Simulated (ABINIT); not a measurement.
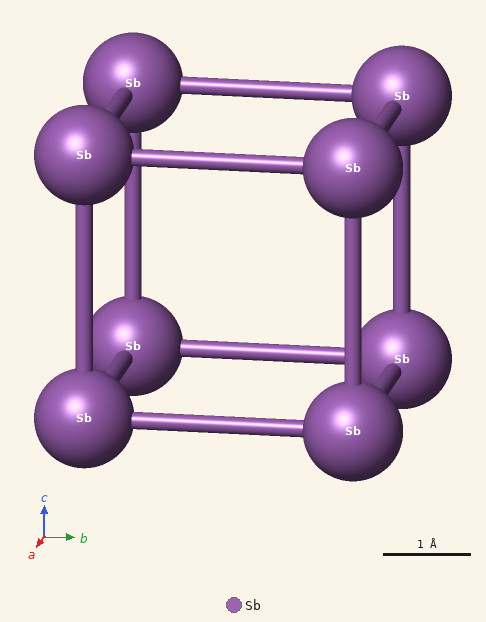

**Figure 1.** The structure (ball-and-stick view of the cell of the calculation, seen slightly off an axis). An atom can appear more than once, as a periodic image. Near neighbours in the periodic cell (some may lie outside the picture): Sb has 6 Sb at 3.16 Å.

# Run report: Sb, band-structure run (part 1 of 4)

Sb (1 atom in the cell), computed with Kohn-Sham DFT of a periodic cell, PBEsol, JTH PAW PBE v2.0, no spin polarisation (ABINIT 10.8.3).

The structure derives from an entry of the Crystallography Open Database.

### What the program printed
```
.Version 10.8.3 of ABINIT
 DATASET    1 : space group Pm -3 m (#221); Bravais cP (primitive cubic)
================================================================================
 Values of the parameters that define the memory need for DATASET  1.
     intxc =       0    ionmov =       0      iscf =      17    lmnmax =      18
     lnmax =       6     mgfft =      24  mpssoang =       3    mqgrid =    3001
     natom =       1  nloc_mem =       2    nspden =       1   nspinor =       1
    nsppol =       1      nsym =      48    n1xccc =       1    ntypat =       1
    occopt =       3   xclevel =       2
       mpw =         666          nfft =       13824          nkpt =          35
 PAW method is used; the additional fine FFT grid is defined by:
   mgfftf=        32    nfftf =     32768
================================================================================
================================================================================

 DATASET    2 : space group Pm -3 m (#221); Bravais cP (primitive cubic)
================================================================================
 Values of the parameters that define the memory need for DATASET  2.
     intxc =       0    ionmov =       0      iscf =      -2    lmnmax =      18
     lnmax =       6     mgfft =      24  mpssoang =       3    mqgrid =    3001
     natom =       1  nloc_mem =       2    nspden =       1   nspinor =       1
    nsppol =       1      nsym =      48    n1xccc =       1    ntypat =       1
    occopt =       3   xclevel =       2
       mpw =         666          nfft =       13824          nkpt =          53
 PAW method is used; the additional fine FFT grid is defined by:
   mgfftf=        32    nfftf =     32768
================================================================================
================================================================================

--------------------------------------------------------------------------------
------------- Echo of variables that govern the present computation ------------
--------------------------------------------------------------------------------
 -outvars: echo values of preprocessed input variables --------
            acell      5.9715345579E+00  5.9715345579E+00  5.9715345579E+00 Bohr
              amu      1.21753000E+02
             ecut      1.60000000E+01 Hartree
           enunit           1
           getden1          0
           getden2          1
             iscf1         17
             iscf2         -2
              ixc     -116133
           jdtset        1    2
           kptopt1          1
           kptopt2         -5
         kptrlatt        8    0    0      0    8    0      0    0    8
          kptrlen1     4.77722765E+01
          kptrlen2     3.00000000E+01
            natom           1
            nband1         12
            nband2         18
           nbdbuf1          0
           nbdbuf2          4
           ndtset           2
           ndivsm1          0
           ndivsm2          8
            ngfft          24      24      24
          ngfftdg          32      32      32
             nkpt1         35
             nkpt2         53
            nstep         100
             nsym          48
           ntypat           1
           occopt           3
        pawecutdg      3.20000000E+01 Hartree
         pawxcdev           0
        prtebands           0
           prteig1          0
           prteig2          1
           prtvol1          0
           prtvol2         -3
            prtwf           0
           shiftk1     0.00000000E+00  0.00000000E+00  0.00000000E+00
           shiftk2     5.00000000E-01  5.00000000E-01  5.00000000E-01
          spgroup         221
           tolvrs1     1.00000000E-09
           tolvrs2     0.00000000E+00
           tolwfr1     0.00000000E+00
           tolwfr2     1.00000000E-11
           tsmear      1.83746611E-03 Hartree
            typat      1
           useylm           1
            znucl       51.00000

================================================================================

 chkinp: Checking input parameters for consistency, jdtset=   1.

 chkinp: Checking input parameters for consistency, jdtset=   2.

================================================================================
== DATASET  1 ==================================================================

--- !DatasetInfo
iteration_state: {dtset: 1, }
dimensions: {natom: 1, nkpt: 35, mband: 12, nsppol: 1, nspinor: 1, nspden: 1, mpw: 666, }
cutoff_energies: {ecut:  16.0, pawecutdg:  32.0, }
electrons: {nelect:   1.50000000E+01, charge:   0.00000000E+00, occopt:   3.00000000E+00, tsmear:   1.83746611E-03, }
meta: {optdriver: 0, ionmov: 0, optcell: 0, iscf: 17, paral_kgb: 0, }
...

 Real(R)+Recip(G) space primitive vectors, cartesian coordinates (Bohr,Bohr^-1):
 R(1)=  5.9715346  0.0000000  0.0000000  G(1)=  0.1674611  0.0000000  0.0000000
 R(2)=  0.0000000  5.9715346  0.0000000  G(2)=  0.0000000  0.1674611  0.0000000
 R(3)=  0.0000000  0.0000000  5.9715346  G(3)=  0.0000000  0.0000000  0.1674611
 Unit cell volume ucvol=  2.1294029E+02 bohr^3
 Angles (23,13,12)=  9.00000000E+01  9.00000000E+01  9.00000000E+01 degrees

 Coarse grid specifications (used for wave-functions):

 getcut: wavevector=  0.0000  0.0000  0.0000  ngfft=  24  24  24
         ecut(hartree)=     16.000   => boxcut(ratio)=   2.23203

 getcut : COMMENT -
  Note that boxcut > 2.2 ; recall that boxcut=Gcut(box)/Gcut(sphere) = 2
  is sufficient for exact treatment of convolution.
  Such a large boxcut is a waste : you could raise ecut
  e.g. ecut=   19.927845 Hartrees makes boxcut=2

 Fine grid specifications (used for densities):

 getcut: wavevector=  0.0000  0.0000  0.0000  ngfft=  32  32  32
         ecut(hartree)=     32.000   => boxcut(ratio)=   2.10438

--- Pseudopotential description ------------------------------------------------
- pspini: atom type   1  psp file is ./Sb.GGA_PBE-JTH.xml
 Pseudopotential format is: paw10
 basis_size (lnmax)=  6 (lmn_size= 18), orbitals=   0   0   1   1   2   2
 Spheres core radius: rc_sph= 2.40089151
 Shapefunction is BESSEL type: shapef(r,l)=aa(1,l)*jl(q(1,l)*r)+aa(2,l)*jl(q(2,l)*r)
 Radius for shape functions =  2.00542650
 Compensation charge density is not taken into account in XC energy/potential

   3.83764456E+02                                ecore*ucvol(ha*bohr**3)
--------------------------------------------------------------------------------

================================================================================

--- !BeginCycle
iteration_state: {dtset: 1, }
solver: {iscf: 17, nstep: 100, nline: 4, wfoptalg: 10, }
tolerances: {tolvrs: 1.00E-09, }
...

     iter   Etot(hartree)      deltaE(h)  residm     nres2
 ETOT  1  -81.993146696566    -8.199E+01 9.262E+00 5.241E-01
 ETOT  2  -82.612926493940    -6.198E-01 2.598E-02 2.896E-01
 ETOT  3  -82.610930747125     1.996E-03 7.064E-03 7.166E-02
 ETOT  4  -82.610478695470     4.521E-04 1.888E-03 5.077E-03
 ETOT  5  -82.610456268285     2.243E-05 1.670E-03 8.689E-05
 ETOT  6  -82.610458221291    -1.953E-06 4.382E-04 6.088E-05
 ETOT  7  -82.610457140230     1.081E-06 1.169E-03 3.498E-06
 ETOT  8  -82.610457146941    -6.711E-09 3.581E-04 9.606E-08
 ETOT  9  -82.610457146544     3.971E-10 5.209E-04 3.591E-08
 ETOT 10  -82.610457146414     1.303E-10 1.258E-04 3.295E-10

 At SCF step   10       nres2   =  3.30E-10 < tolvrs=  1.00E-09 =>converged.

 Cartesian components of stress tensor (hartree/bohr^3)
  sigma(1 1)=  1.61575443E-04  sigma(3 2)=  0.00000000E+00
  sigma(2 2)=  1.61575443E-04  sigma(3 1)=  0.00000000E+00
  sigma(3 3)=  1.61575443E-04  sigma(2 1)=  0.00000000E+00

--- !ResultsGS
iteration_state: {dtset: 1, }
comment   : Summary of ground state results
lattice_vectors:
- [  5.9715346,   0.0000000,   0.0000000, ]
- [  0.0000000,   5.9715346,   0.0000000, ]
- [  0.0000000,   0.0000000,   5.9715346, ]
lattice_lengths: [   5.97153,    5.97153,    5.97153, ]
lattice_angles: [ 90.000,  90.000,  90.000, ] # degrees, (23, 13, 12)
lattice_volume:   2.1294029E+02
convergence: {deltae:  1.303E-10, res2:  3.295E-10, residm:  1.258E-04, diffor: null, }
etotal    :  -8.26104571E+01
entropy   :   0.00000000E+00
fermie    :   2.16098128E-01
cartesian_stress_tensor: # hartree/bohr^3
- [  1.61575443E-04,   0.00000000E+00,   0.00000000E+00, ]
- [  0.00000000E+00,   1.61575443E-04,   0.00000000E+00, ]
- [  0.00000000E+00,   0.00000000E+00,   1.61575443E-04, ]
pressure_GPa:  -4.7537E+00
xred      :
- [  0.0000E+00,   0.0000E+00,   0.0000E+00, Sb]
cartesian_forces: # hartree/bohr
- [ -0.00000000E+00,  -0.00000000E+00,  -0.00000000E+00, ]
force_length_stats: {min:   0.00000000E+00, max:   0.00000000E+00, mean:   0.00000000E+00, }
...

 Integrated electronic density in atomic spheres:
 ------------------------------------------------
 Atom  Sphere_radius  Integrated_density
    1        2.40089         12.36774509

================================================================================

 ----iterations are completed or convergence reached----

 Mean square residual over all n,k,spin=   41.787E-08; max=  12.580E-05
 reduced coordinates (array xred) for    1 atoms
       0.000000000000      0.000000000000      0.000000000000
 rms dE/dt=  0.0000E+00; max dE/dt=  0.0000E+00; dE/dt below (all hartree)
    1       0.000000000000      0.000000000000      0.000000000000

 cartesian coordinates (angstrom) at end:
    1      0.00000000000000     0.00000000000000     0.00000000000000

 cartesian forces (hartree/bohr) at end:
    1     -0.00000000000000    -0.00000000000000    -0.00000000000000
 frms,max,avg= 0.0000000E+00 0.0000000E+00   0.000E+00  0.000E+00  0.000E+00 h/b

 cartesian forces (eV/Angstrom) at end:
    1     -0.00000000000000    -0.00000000000000    -0.00000000000000
 frms,max,avg= 0.0000000E+00 0.0000000E+00   0.000E+00  0.000E+00  0.000E+00 e/A
 length scales=  5.971534557869  5.971534557869  5.971534557869 bohr
              =  3.160000000000  3.160000000000  3.160000000000 angstroms
 Fermi (or HOMO) energy (eV) =   5.88033   Average Vxc (eV)=  -9.22104
 Eigenvalues (   eV  ) for nkpt=  35  k points:
 kpt#   1, nband= 12, wtk=  0.00195, kpt=  0.0000  0.0000  0.0000 (reduced coord)
 -23.07769  -23.07769  -22.93538  -22.93538  -22.93538   -6.04841    9.04887    9.04887
   9.04887   13.00973   13.00973   13.72800
 prteigrs : prtvol=0 or 1, do not print more k-points.

--- !EnergyTerms
iteration_state     : {dtset: 1, }
comment             : Components of total free energy in Hartree
kinetic             :  4.09157969639008E+00
hartree             :  2.40260320627061E+01
xc                  : -2.32313894816703E+00
Ewald energy        : -5.34529212463439E+01
psp_core            :  1.80221623882983E+00
local_psp           : -7.25719651709886E+01
PAW spherical_terms :  1.58180092280121E+01
internal            : -8.26101881395614E+01
'-kT*entropy'       : -2.67396477265024E-04
total_energy        : -8.26104555360387E+01
total_energy_eV     : -2.24794501354759E+03
...

--- !EnergyTermsDC
iteration_state     : {dtset: 1, }
comment             : '"Double-counting" decomposition of free energy'
band_energy         : -8.27313057111013E+00
Ewald energy        : -5.34529212463439E+01
psp_core            :  1.80221623882983E+00
xc_dc               : -2.37034597831406E+01
PAW spherical_terms :  1.01710561182846E+00
internal            : -8.26101897499364E+01
'-kT*entropy'       : -2.67396477265024E-04
total_energy_dc     : -8.26104571464136E+01
total_energy_dc_eV  : -2.24794505736812E+03
...

--- !EnergyTermsWithPAWCore
iteration_state     : {dtset: 1, }
comment             : 'Components of total free energy, including PAW core contributions'
Total energy        : -6.47880143647052E+03
Total energy DC     : -6.47880143808089E+03
Total energy (eV)   : -1.76297168298816E+05
Total energy DC (eV): -1.76297168342636E+05
...

 Cartesian components of stress tensor (hartree/bohr^3)
  sigma(1 1)=  1.61575443E-04  sigma(3 2)=  0.00000000E+00
  sigma(2 2)=  1.61575443E-04  sigma(3 1)=  0.00000000E+00
  sigma(3 3)=  1.61575443E-04  sigma(2 1)=  0.00000000E+00

-Cartesian components of stress tensor (GPa)         [Pressure= -4.7537E+00 GPa]
- sigma(1 1)=  4.75371365E+00  sigma(3 2)=  0.00000000E+00
- sigma(2 2)=  4.75371365E+00  sigma(3 1)=  0.00000000E+00
- sigma(3 3)=  4.75371365E+00  sigma(2 1)=  0.00000000E+00

================================================================================
== DATASET  2 ==================================================================

--- !DatasetInfo
iteration_state: {dtset: 2, }
dimensions: {natom: 1, nkpt: 53, mband: 18, nsppol: 1, nspinor: 1, nspden: 1, mpw: 666, }
cutoff_energies: {ecut:  16.0, pawecutdg:  32.0, }
electrons: {nelect:   1.50000000E+01, charge:   0.00000000E+00, occopt:   3.00000000E+00, tsmear:   1.83746611E-03, }
meta: {optdriver: 0, ionmov: 0, optcell: 0, iscf: -2, paral_kgb: 0, }
...

 mkfilename : getden/=0, take file _DEN from output of DATASET   1.

 Real(R)+Recip(G) space primitive vectors, cartesian coordinates (Bohr,Bohr^-1):
 R(1)=  5.9715346  0.0000000  0.0000000  G(1)=  0.1674611  0.0000000  0.0000000
 R(2)=  0.0000000  5.9715346  0.0000000  G(2)=  0.0000000  0.1674611  0.0000000
 R(3)=  0.0000000  0.0000000  5.9715346  G(3)=  0.0000000  0.0000000  0.1674611
 Unit cell volume ucvol=  2.1294029E+02 bohr^3
 Angles (23,13,12)=  9.00000000E+01  9.00000000E+01  9.00000000E+01 degrees

 Coarse grid specifications (used for wave-functions):

 getcut: wavevector=  0.0000  0.0000  0.0000  ngfft=  24  24  24
         ecut(hartree)=     16.000   => boxcut(ratio)=   2.23203

 getcut : COMMENT -
  Note that boxcut > 2.2 ; recall that boxcut=Gcut(box)/Gcut(sphere) = 2
  is sufficient for exact treatment of convolution.
  Such a large boxcut is a waste : you could raise ecut
  e.g. ecut=   19.927845 Hartrees makes boxcut=2

 Fine grid specifications (used for densities):

 getcut: wavevector=  0.0000  0.0000  0.0000  ngfft=  32  32  32
         ecut(hartree)=     32.000   => boxcut(ratio)=   2.10438
--------------------------------------------------------------------------------
```

Run time: the PBEsol band structure behind this took 16 s on one thread of Intel Xeon Platinum 8488C (Sapphire Rapids). Launch command: `abinit run.abi > log 2>&1`. The host was shared with other jobs.
